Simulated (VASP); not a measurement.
# Band structure of CsAuBr₃ by LDA and r²SCAN

CsAuBr₃ (space group I4/mmm, No. 139), a = 7.810 Å and c = 11.461 Å. The same cell and path were run with LDA and r²SCAN in VASP. Each set has its zero at its own valence-band top.

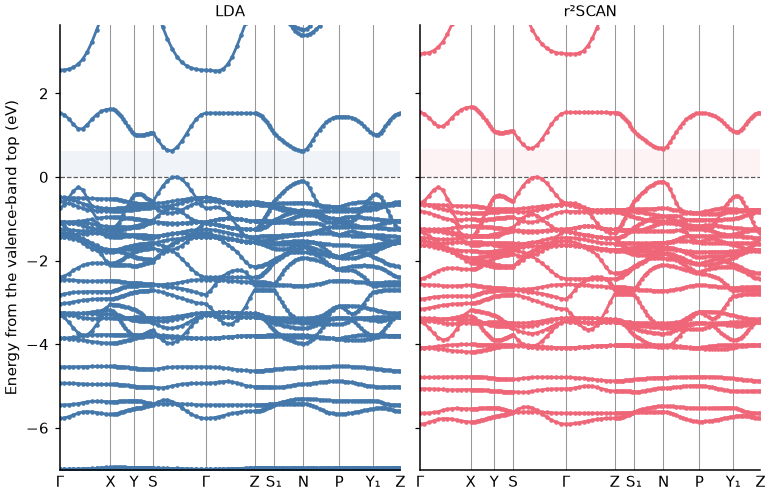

```
functional  gap on the path (eV)  smallest vertical gap (eV)                                     valence top  conduction bottom
       LDA                  0.63                        0.64  between S and Γ (about 45 % of the way from S)                  N
    r²SCAN                  0.68                        0.70  between S and Γ (about 45 % of the way from S)                  N
```

r²SCAN gives the widest gap on this path, 0.68 eV, and LDA the narrowest, 0.63 eV: 0.05 eV apart. Both band edges stay at the same points. The run leaves out spin–orbit coupling, which for Au splits and shifts bands noticeably.

Values given without a source come from calculations.

Wall times of the underlying runs (VASP, SCF and bands, CsAuBr3, 10 atoms, k-mesh 3×3×3, cutoff 400 eV), all on 8 MPI ranks of Intel Xeon 6975P-C (Granite Rapids), shared host:

| level | wall time |
| --- | --- |
| LDA | 1.7 min |
| r2SCAN | 5.2 min |
